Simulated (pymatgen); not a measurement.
# ZnNi: powder lines when the lattice is scaled

ZnNi (space group C2/m, No. 12), a = 4.283 Å, b = 2.908 Å, c = 4.034 Å and β = 102.1° (computed by DFT). Kinematic patterns for Fe Kα radiation (1.9373 Å), computed for this cell and for copies with all axes scaled by −1.0 % and +0.5 %.

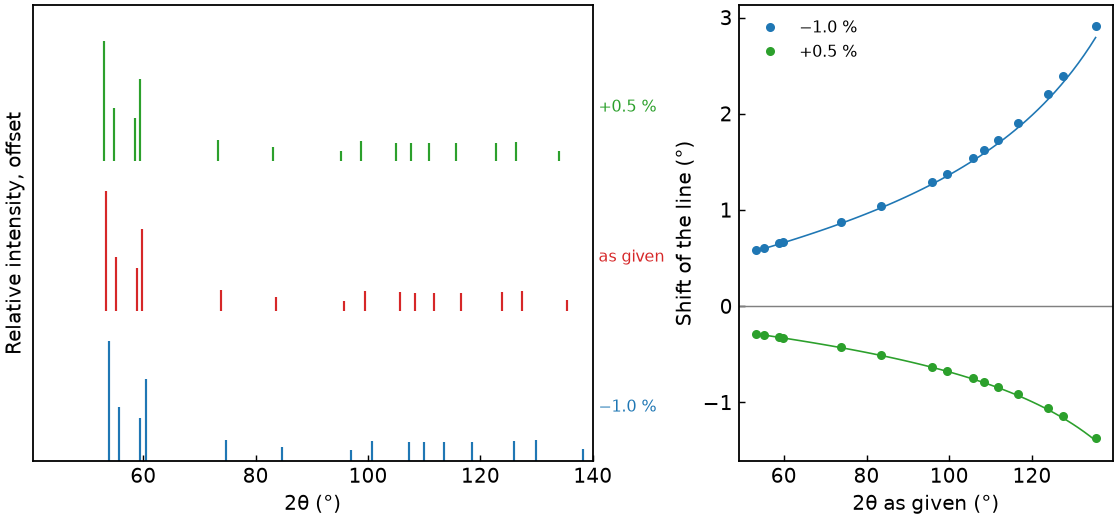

When every axis shrinks by 1.0 %, (111̄) at 53.28° moves by 0.58° and (400) at 135.38° by 2.91°. Differentiating Bragg's law gives Δ(2θ) = −2 tan θ · Δd/d (the curves on the right), so the same strain shifts lines at high angles most. That's why lattice constants are best taken from them. The structure is taken as given: this run doesn't tell whether it is the form that the compound takes at room conditions.

Run times and hardware (pymatgen, X-ray powder pattern, ZnNi): 3 runs, 1.3 s each, on 1 thread of Arm Neoverse V1, shared host.
